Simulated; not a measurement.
**InH₂+ (triplet): one geometry, many settings at distance In1–H2 = 1.966 Å**

What do other methods and options give for InH₂+ (triplet) at this geometry, and how long do they take?

Method: the settings change from run to run; program: unnamed code, Gaussian basis.

21 further runs of the same task are left out: 15 that didn't finish, 6 set aside as unsound or not needed.

### Step 1. The geometry

The geometry derives from a PBE0/def2-TZVP stationary point (not a proven minimum). One bond is set to the value named and the two fragments are kept rigid. No spin-orbit coupling is included. Elements past krypton take def2 core potentials.

3 atoms, charge 1, spin multiplicity 3.

Atoms are counted from 1 here; the program's logs count them from 0.

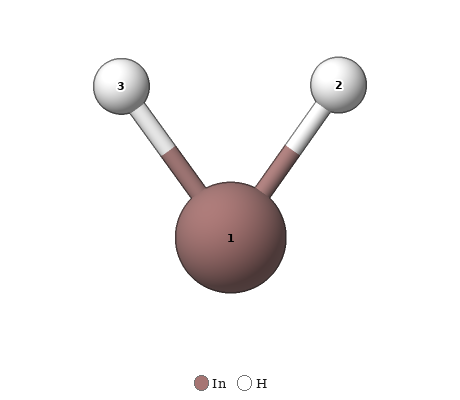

The geometry (indium brown, hydrogen white); atoms are numbered from 1 in the order of the file.

### Step 2. BCCD on ROHF/def2-mTZVP

in.yaml

```yaml
crystal:
  periodic: [false, false, false]
  atoms:
    - {symbol: In, position_ang: [0.000000, 0.000000, -0.027604]}
    - {symbol: H, position_ang: [0.000000, 1.143293, 1.572214]}
    - {symbol: H, position_ang: [0.000000, -1.143293, 1.572214]}
basis:
  gaussian: {orbitals: def2-mTZVP}
total_charge: 1
magnetization: {spin_polarized: false, initial_magnetization: 2}
correlation: {method: bccd, electrons: outside_noble_gas}
output: {forces: true}
```

The run is started by

```bash
$ dft run in.yaml --threads 1 --pin off --events-out ev --progress --plain --max-ram 2393MiB
```

Standard output:

```text
Functional definition: HF
  name "HF"
  cite "Fock, Z. Phys. 61, 126 (1930) doi:10.1007/BF01340294"
  parent pbe
  exchange = exact_x
  correlation = 0
509 factors; integrals over basis functions are off by at most 1.4e-4 eV
mean field evaluation 1: about -5169.6963 eV, gradient 5.0e0 eV
mean field evaluation 2: about -5169.7215 eV, gradient 5.0e0 eV
mean field evaluation 4: about -5170.0498 eV, gradient 5.0e-1 eV
mean field evaluation 8: about -5170.0598 eV, gradient 2.6e-1 eV
mean field evaluation 16: about -5169.9988 eV, gradient 1.4e0 eV
mean field -5170.06577056 eV, -189.9964126718 hartree, gradient 3.0e-6 eV, S^2 2.000000; 0 other end points of the search recorded, 0 dependent functions left out
mean field evaluation 32: about -5170.5190 eV, gradient 2.2e-4 eV
9 core orbitals not correlated: weight in the atoms' cores, before any rotation towards them, 0.997 or more for the frozen orbitals, at most 0.003 for the correlated occupied ones
reference -5170.06577056 eV, -189.9964126718 hartree; 3, 1 occupied and 30, 32 virtual orbitals, 509 factors
second order -0.83474181 eV of doubles, -0.23441416 eV of singles
cycle   1  -1.34607882 eV  change   -2.7e-1 eV  update   5.6e-2
cycle   2  -1.45867694 eV  change   -1.1e-1 eV  update   2.5e-2
cycle   3  -1.47771973 eV  change   -1.9e-2 eV  update   1.0e-2
cycle   4  -1.48602841 eV  change   -8.3e-3 eV  update   4.6e-3
cycle   5  -1.48473843 eV  change    1.3e-3 eV  update   1.7e-3
cycle   6  -1.48411340 eV  change    6.3e-4 eV  update   6.1e-4
cycle   7  -1.48391603 eV  change    2.0e-4 eV  update   1.8e-4
cycle   8  -1.48378552 eV  change    1.3e-4 eV  update   4.1e-5
cycle   9  -1.48380814 eV  change   -2.3e-5 eV  update   1.2e-5
cycle  10  -1.48380325 eV  change    4.9e-6 eV  update   3.5e-6
cycle  11  -1.48380372 eV  change   -4.7e-7 eV  update   1.5e-6
cycle  12  -1.48380368 eV  change    3.4e-8 eV  update   6.2e-7
the calculation of the forces begins
Total energy: -5171.54957425 eV, -190.0509414514 hartree
Atom 0 at     0.000000     0.000000    -0.027604 Å, force     0.000000     0.000000    -0.354760 eV/Å
Atom 1 at     0.000000     1.143293     1.572214 Å, force    -0.000000     0.168258     0.177380 eV/Å
Atom 2 at     0.000000    -1.143293     1.572214 Å, force     0.000000    -0.168258     0.177380 eV/Å
Dipole moment:     0.000000    -0.000000     0.109449 e Å
```

Run time: 1.5 s. Hardware: 1 thread of Arm Neoverse V2, shared host.

From the report: correlation -1.4838 eV; largest double amplitude 0.10.

### Step 3. CCSD on UHF/def2-SVP

in.yaml

```yaml
crystal:
  periodic: [false, false, false]
  atoms:
    - {symbol: In, position_ang: [0.000000, 0.000000, -0.027604]}
    - {symbol: H, position_ang: [0.000000, 1.143293, 1.572214]}
    - {symbol: H, position_ang: [0.000000, -1.143293, 1.572214]}
basis:
  gaussian: {orbitals: def2-SVP}
total_charge: 1
magnetization: {spin_polarized: true, initial_magnetization: 2}
correlation: {method: ccsd, electrons: outside_noble_gas, diis_vectors: 2}
```

Same command.

Standard output:

```text
Functional definition: HF
  name "HF"
  cite "Fock, Z. Phys. 61, 126 (1930) doi:10.1007/BF01340294"
  parent pbe
  exchange = exact_x
  correlation = 0
441 factors; integrals over basis functions are off by at most 5.4e-4 eV
mean field evaluation 1: about -5169.7896 eV, gradient 6.0e0 eV
mean field evaluation 2: about -5169.8097 eV, gradient 5.9e0 eV
mean field evaluation 4: about -5170.4414 eV, gradient 9.3e-1 eV
mean field evaluation 8: about -5170.4644 eV, gradient 5.2e-3 eV
mean field evaluation 16: about -5170.4460 eV, gradient 2.7e-1 eV
mean field -5170.46442361 eV, -190.0110629009 hartree, gradient 1.4e-6 eV, S^2 2.066415; 0 other end points of the search recorded, 0 dependent functions left out
9 core orbitals not correlated: weight in the atoms' cores, before any rotation towards them, 0.997 or more for the frozen orbitals, at most 0.003 for the correlated occupied ones
reference -5170.46442361 eV, -190.0110629009 hartree; 3, 1 occupied and 24, 26 virtual orbitals, 441 factors
second order -0.73186817 eV of doubles, -0.00000000 eV of singles
cycle   1  -0.94784239 eV  change   -2.2e-1 eV  update   5.5e-2
cycle   2  -1.12063363 eV  change   -1.7e-1 eV  update   3.1e-2
cycle   3  -1.14416409 eV  change   -2.4e-2 eV  update   1.1e-2
cycle   4  -1.14997554 eV  change   -5.8e-3 eV  update   4.0e-3
cycle   5  -1.15204215 eV  change   -2.1e-3 eV  update   2.0e-3
cycle   6  -1.15216427 eV  change   -1.2e-4 eV  update   5.5e-4
cycle   7  -1.15233761 eV  change   -1.7e-4 eV  update   2.3e-4
cycle   8  -1.15249932 eV  change   -1.6e-4 eV  update   8.6e-5
cycle   9  -1.15259041 eV  change   -9.1e-5 eV  update   4.5e-5
cycle  10  -1.15266531 eV  change   -7.5e-5 eV  update   2.8e-5
cycle  11  -1.15267900 eV  change   -1.4e-5 eV  update   1.3e-5
cycle  12  -1.15268130 eV  change   -2.3e-6 eV  update   7.3e-6
cycle  13  -1.15268014 eV  change    1.2e-6 eV  update   2.6e-6
Total energy: -5171.61710375 eV, -190.0534231147 hartree
```

It took 0.39 s on 1 thread of Arm Neoverse V2, shared host.

From the report: ⟨S²⟩ of the determinant 2.066 (pure triplet: 2.00); correlation -1.1527 eV; T1 0.029; largest double amplitude 0.10.

### Step 4. MP2 on ROHF/def2-SVPD

in.yaml

```yaml
crystal:
  periodic: [false, false, false]
  atoms:
    - {symbol: In, position_ang: [0.000000, 0.000000, -0.027604]}
    - {symbol: H, position_ang: [0.000000, 1.143293, 1.572214]}
    - {symbol: H, position_ang: [0.000000, -1.143293, 1.572214]}
basis:
  gaussian: {orbitals: def2-SVPD}
total_charge: 1
magnetization: {spin_polarized: false, initial_magnetization: 2}
correlation: {method: mp2, electrons: outside_noble_gas}
output: {forces: true}
```

Launched as before.

Standard output:

```text
Functional definition: HF
  name "HF"
  cite "Fock, Z. Phys. 61, 126 (1930) doi:10.1007/BF01340294"
  parent pbe
  exchange = exact_x
  correlation = 0
584 factors; integrals over basis functions are off by at most 2.7e-4 eV
mean field evaluation 1: about -5169.6963 eV, gradient 4.9e0 eV
mean field evaluation 2: about -5169.7033 eV, gradient 4.9e0 eV
mean field evaluation 4: about -5170.0300 eV, gradient 5.3e-1 eV
mean field evaluation 8: about -5170.0388 eV, gradient 2.3e-1 eV
mean field evaluation 16: about -5170.0435 eV, gradient 1.9e-6 eV
mean field -5170.04354901 eV, -189.9955960446 hartree, gradient 1.9e-6 eV, S^2 2.000000; 0 other end points of the search recorded, 0 dependent functions left out
9 core orbitals not correlated: weight in the atoms' cores, before any rotation towards them, 0.997 or more for the frozen orbitals, at most 0.003 for the correlated occupied ones
reference -5170.04354901 eV, -189.9955960446 hartree; 3, 1 occupied and 36, 38 virtual orbitals, 584 factors
second order -0.98185660 eV of doubles, -0.23099056 eV of singles
the calculation of the forces begins
Total energy: -5171.25639616 eV, -190.0401673555 hartree
Atom 0 at     0.000000     0.000000    -0.027604 Å, force    -0.000000     0.000000     0.060532 eV/Å
Atom 1 at     0.000000     1.143293     1.572214 Å, force     0.000000    -0.112415    -0.030266 eV/Å
Atom 2 at     0.000000    -1.143293     1.572214 Å, force    -0.000000     0.112415    -0.030266 eV/Å
Dipole moment:     0.000000    -0.000000     0.079044 e Å
```

Wall time 0.81 s (1 thread of Arm Neoverse V2, shared host).

### Step 5. HF/def2-SVP

Changes to in.yaml since step 4:

```diff
@@ -7,6 +7,7 @@
 basis:
-  gaussian: {orbitals: def2-SVPD}
+  gaussian: {orbitals: def2-SVP}
 total_charge: 1
 magnetization: {spin_polarized: false, initial_magnetization: 2}
-correlation: {method: mp2, electrons: outside_noble_gas}
-output: {forces: true}
+hamiltonian: {xc: hf, pseudopotentials: {relativity: none}}
+scf: {lower_state_search: off}
+output: {forces: true, orbitals: {seedname: orbitals}}
```

The command is unchanged.

Standard output:

```text
Functional definition: HF
  name "HF"
  cite "Fock, Z. Phys. 61, 126 (1930) doi:10.1007/BF01340294"
  parent pbe
  exchange = exact_x
  correlation = 0
these checks for a lower state are left out or cut short: stability, starts, cluster_reference, orbital_swaps, neighbouring_geometries, increment
441 factors; integrals over basis functions are off by at most 5.4e-4 eV
mean field evaluation 1: about -5169.6898 eV, gradient 4.9e0 eV
mean field evaluation 2: about -5169.7103 eV, gradient 4.8e0 eV
mean field evaluation 4: about -5170.0127 eV, gradient 5.0e-1 eV
mean field evaluation 8: about -5170.0214 eV, gradient 2.2e-1 eV
mean field -5170.02602960 eV, -189.9949522182 hartree, gradient 5.8e-7 eV, S^2 2.000000; 0 other end points of the search recorded, 0 dependent functions left out
the calculation of the forces begins
reference -5170.02602960 eV, -189.9949522182 hartree; 12, 10 occupied and 24, 26 virtual orbitals, 441 factors
Total energy: -5170.02602960 eV, -189.9949522182 hartree
Atom 0 at     0.000000     0.000000    -0.027604 Å, force     0.000000    -0.000000    -0.378686 eV/Å
Atom 1 at     0.000000     1.143293     1.572214 Å, force     0.000000     0.082165     0.189343 eV/Å
Atom 2 at     0.000000    -1.143293     1.572214 Å, force     0.000000    -0.082165     0.189343 eV/Å
Dipole moment:     0.000000     0.000000     0.120864 e Å
Checks for a lower state left out: stability, starts, cluster_reference, orbital_swaps, neighbouring_geometries, increment
```

Run time: 0.33 s. Hardware: 1 thread of Arm Neoverse V2, shared host.

### Step 6. CCSDT(Q)/B/def2-mTZVP

in.yaml

```yaml
crystal:
  periodic: [false, false, false]
  atoms:
    - {symbol: In, position_ang: [0.000000, 0.000000, -0.027604]}
    - {symbol: H, position_ang: [0.000000, 1.143293, 1.572214]}
    - {symbol: H, position_ang: [0.000000, -1.143293, 1.572214]}
basis:
  gaussian: {orbitals: def2-mTZVP}
total_charge: 1
magnetization: {spin_polarized: true, initial_magnetization: 2}
hamiltonian: {xc: {name: r2SCAN}, pseudopotentials: {relativity: none}}
correlation: {method: ccsdt_q_b, electrons: outside_noble_gas}
scf: {lower_state_search: off}
```

Launched as before.

Standard output:

```text
Functional definition: r2SCAN
  name "r2SCAN"
  cite "Furness, Kaplan, Ning, Perdew & Sun, J. Phys. Chem. Lett. 11, 8208 (2020) doi:10.1021/acs.jpclett.0c02405"
  cite "Furness, Kaplan, Ning, Perdew & Sun, J. Phys. Chem. Lett. 11, 9248 (2020) doi:10.1021/acs.jpclett.0c03077"
  parent r2scan
  parameter k0 = 0.174
  parameter k1 = 0.065
  parameter a1 = 4.9479
  exchange = r2scan_x(k0 = k0, k1 = k1, a1 = a1)
  correlation = r2scan_c
these checks for a lower state are left out or cut short: stability, starts, cluster_reference, orbital_swaps, neighbouring_geometries, increment
874 factors; integrals over basis functions are off by at most 7.2e-8 eV
mean field evaluation 1: about -5196.6658 eV, gradient 7.1e0 eV
mean field evaluation 2: about -5196.6667 eV, gradient 7.1e0 eV
mean field evaluation 4: about -5197.3590 eV, gradient 1.4e0 eV
mean field evaluation 8: about -5197.3716 eV, gradient 8.6e-3 eV
mean field evaluation 16: about -5197.3716 eV, gradient 1.6e-6 eV
mean field -5197.37163739 eV, -190.9998847689 hartree, gradient 1.6e-6 eV, S^2 2.024261; 0 other end points of the search recorded, 0 dependent functions left out
9 core orbitals not correlated: weight in the atoms' cores, before any rotation towards them, 0.996 or more for the frozen orbitals, at most 0.003 for the correlated occupied ones
reference -5170.12272003 eV, -189.9985055259 hartree; 3, 1 occupied and 30, 32 virtual orbitals, 874 factors
second order -0.75593080 eV of doubles, -0.16185203 eV of singles
cycle   1  -1.12433884 eV  change   -2.1e-1 eV  update   5.2e-2
cycle   2  -1.27404868 eV  change   -1.5e-1 eV  update   2.7e-2
cycle   3  -1.29639254 eV  change   -2.2e-2 eV  update   1.0e-2
cycle   4  -1.30400818 eV  change   -7.6e-3 eV  update   3.6e-3
cycle   5  -1.30428959 eV  change   -2.8e-4 eV  update   1.7e-3
cycle   6  -1.30458222 eV  change   -2.9e-4 eV  update   6.0e-4
cycle   7  -1.30478863 eV  change   -2.1e-4 eV  update   1.6e-4
cycle   8  -1.30469507 eV  change    9.4e-5 eV  update   5.1e-5
cycle   9  -1.30470023 eV  change   -5.2e-6 eV  update   1.7e-5
cycle  10  -1.30470418 eV  change   -3.9e-6 eV  update   6.1e-6
cycle  11  -1.30470341 eV  change    7.7e-7 eV  update   2.9e-6
cycle  12  -1.30470248 eV  change    9.3e-7 eV  update   8.6e-7
cycle  13  -1.30470280 eV  change   -3.2e-7 eV  update   2.6e-7
perturbative correction -0.00011166 eV, -0.0000041035 hartree
Total energy: -5171.42753449 eV, -190.0464565729 hartree
Checks for a lower state left out: stability, starts, cluster_reference, orbital_swaps, neighbouring_geometries, increment
```

It took 3.6 s on 1 thread of Arm Neoverse V2, shared host.

From the report: ⟨S²⟩ of the determinant 2.024 (pure triplet: 2.00); correlation -1.3048 eV; T1 0.028; largest double amplitude 0.10. The orbitals are Kohn-Sham ones, so correlation energy and T1 don't compare with those on Hartree-Fock orbitals.

### Step 7. BCCD on UHF/def2-mTZVP

Changes to in.yaml since step 6:

```diff
@@ -10,4 +10,3 @@
 magnetization: {spin_polarized: true, initial_magnetization: 2}
-hamiltonian: {xc: {name: r2SCAN}, pseudopotentials: {relativity: none}}
-correlation: {method: ccsdt_q_b, electrons: outside_noble_gas}
-scf: {lower_state_search: off}
+correlation: {method: bccd, electrons: valence, diis_vectors: 12}
+output: {forces: true}
```

The command is unchanged.

Standard output:

```text
Functional definition: HF
  name "HF"
  cite "Fock, Z. Phys. 61, 126 (1930) doi:10.1007/BF01340294"
  parent pbe
  exchange = exact_x
  correlation = 0
509 factors; integrals over basis functions are off by at most 1.4e-4 eV
mean field evaluation 1: about -5169.7850 eV, gradient 6.1e0 eV
mean field evaluation 2: about -5169.8117 eV, gradient 6.1e0 eV
mean field evaluation 4: about -5170.4901 eV, gradient 1.0e0 eV
mean field evaluation 8: about -5170.5190 eV, gradient 1.6e-3 eV
mean field evaluation 16: about -5170.4590 eV, gradient 1.0e0 eV
mean field -5170.51904260 eV, -190.0130701120 hartree, gradient 3.0e-6 eV, S^2 2.070248; 0 other end points of the search recorded, 0 dependent functions left out
4 core orbitals not correlated: weight in the atoms' cores, before any rotation towards them, 1.000 or more for the frozen orbitals, at most 0.000 for the correlated occupied ones
reference -5170.51904260 eV, -190.0130701120 hartree; 8, 6 occupied and 30, 32 virtual orbitals, 509 factors
second order -2.19261475 eV of doubles, -0.00000000 eV of singles
cycle   1  -2.40581933 eV  change   -2.1e-1 eV  update   6.4e-2
cycle   2  -2.59664641 eV  change   -1.9e-1 eV  update   3.3e-2
cycle   3  -2.64324387 eV  change   -4.7e-2 eV  update   1.6e-2
cycle   4  -2.64494655 eV  change   -1.7e-3 eV  update   6.6e-3
cycle   5  -2.64939072 eV  change   -4.4e-3 eV  update   2.8e-3
cycle   6  -2.64785701 eV  change    1.5e-3 eV  update   1.2e-3
cycle   7  -2.64839256 eV  change   -5.4e-4 eV  update   3.9e-4
cycle   8  -2.64848625 eV  change   -9.4e-5 eV  update   1.0e-4
cycle   9  -2.64843895 eV  change    4.7e-5 eV  update   2.7e-5
cycle  10  -2.64844810 eV  change   -9.1e-6 eV  update   9.8e-6
cycle  11  -2.64845318 eV  change   -5.1e-6 eV  update   4.5e-6
cycle  12  -2.64845011 eV  change    3.1e-6 eV  update   1.7e-6
cycle  13  -2.64845116 eV  change   -1.0e-6 eV  update   4.7e-7
the calculation of the forces begins
Total energy: -5173.16749376 eV, -190.1103988969 hartree
Atom 0 at     0.000000     0.000000    -0.027604 Å, force    -0.000000     0.000000    -0.240216 eV/Å
Atom 1 at     0.000000     1.143293     1.572214 Å, force     0.000000     0.145038     0.120108 eV/Å
Atom 2 at     0.000000    -1.143293     1.572214 Å, force    -0.000000    -0.145038     0.120108 eV/Å
Dipole moment:    -0.000000    -0.000000     0.122790 e Å
```

Run time: 3.3 s. Hardware: 1 thread of Arm Neoverse V2, shared host.

From the report: ⟨S²⟩ of the determinant 2.070 (pure triplet: 2.00); correlation -2.6485 eV; largest double amplitude 0.10.

### Step 8. BCCD(T) on UHF/def2-SVP

Changes to in.yaml since step 7:

```diff
@@ -7,6 +7,6 @@
 basis:
-  gaussian: {orbitals: def2-mTZVP}
+  gaussian: {orbitals: def2-SVP, fitting: {mean_field: def2-universal-jkfit}}
 total_charge: 1
 magnetization: {spin_polarized: true, initial_magnetization: 2}
-correlation: {method: bccd, electrons: valence, diis_vectors: 12}
+correlation: {method: bccd_t, electrons: outside_noble_gas}
 output: {forces: true}
```

Launched as before.

Standard output:

```text
Functional definition: HF
  name "HF"
  cite "Fock, Z. Phys. 61, 126 (1930) doi:10.1007/BF01340294"
  parent pbe
  exchange = exact_x
  correlation = 0
254 factors; integrals over basis functions are off by at most 4.7e-1 eV
mean field evaluation 1: about -5169.8074 eV, gradient 5.9e0 eV
mean field evaluation 2: about -5170.3115 eV, gradient 2.6e0 eV
mean field evaluation 4: about -5170.4616 eV, gradient 2.7e-1 eV
mean field evaluation 8: about -5170.3115 eV, gradient 2.6e0 eV
mean field -5170.46422581 eV, -190.0110556322 hartree, gradient 2.9e-6 eV, S^2 2.066395; 0 other end points of the search recorded, 0 dependent functions left out
9 core orbitals not correlated: weight in the atoms' cores, before any rotation towards them, 0.997 or more for the frozen orbitals, at most 0.003 for the correlated occupied ones
reference -5170.46422581 eV, -190.0110556322 hartree; 3, 1 occupied and 24, 26 virtual orbitals, 254 factors
second order -0.73043827 eV of doubles, -0.00000000 eV of singles
cycle   1  -0.95774596 eV  change   -2.3e-1 eV  update   5.5e-2
cycle   2  -1.12749679 eV  change   -1.7e-1 eV  update   3.1e-2
cycle   3  -1.14262044 eV  change   -1.5e-2 eV  update   1.2e-2
cycle   4  -1.15062151 eV  change   -8.0e-3 eV  update   4.5e-3
cycle   5  -1.14787686 eV  change    2.7e-3 eV  update   1.8e-3
cycle   6  -1.14861466 eV  change   -7.4e-4 eV  update   6.4e-4
cycle   7  -1.14858091 eV  change    3.4e-5 eV  update   1.7e-4
cycle   8  -1.14842481 eV  change    1.6e-4 eV  update   4.1e-5
cycle   9  -1.14847435 eV  change   -5.0e-5 eV  update   1.1e-5
cycle  10  -1.14845947 eV  change    1.5e-5 eV  update   3.7e-6
cycle  11  -1.14846122 eV  change   -1.8e-6 eV  update   1.5e-6
cycle  12  -1.14846134 eV  change   -1.2e-7 eV  update   5.2e-7
perturbative correction -0.01814175 eV, -0.0006666970 hartree
the calculation of the forces begins
Total energy: -5171.63082890 eV, -190.0539275049 hartree
Atom 0 at     0.000000     0.000000    -0.027604 Å, force    -0.000000    -0.000000    -0.131632 eV/Å
Atom 1 at     0.000000     1.143293     1.572214 Å, force     0.000000     0.030768     0.065816 eV/Å
Atom 2 at     0.000000    -1.143293     1.572214 Å, force     0.000000    -0.030768     0.065816 eV/Å
Dipole moment:    -0.000000     0.000000     0.106828 e Å
```

It took 0.66 s on 1 thread of Arm Neoverse V2, shared host.

From the report: ⟨S²⟩ of the determinant 2.066 (pure triplet: 2.00); correlation -1.1666 eV; largest double amplitude 0.10.

(Continued in part 2 of 2.)
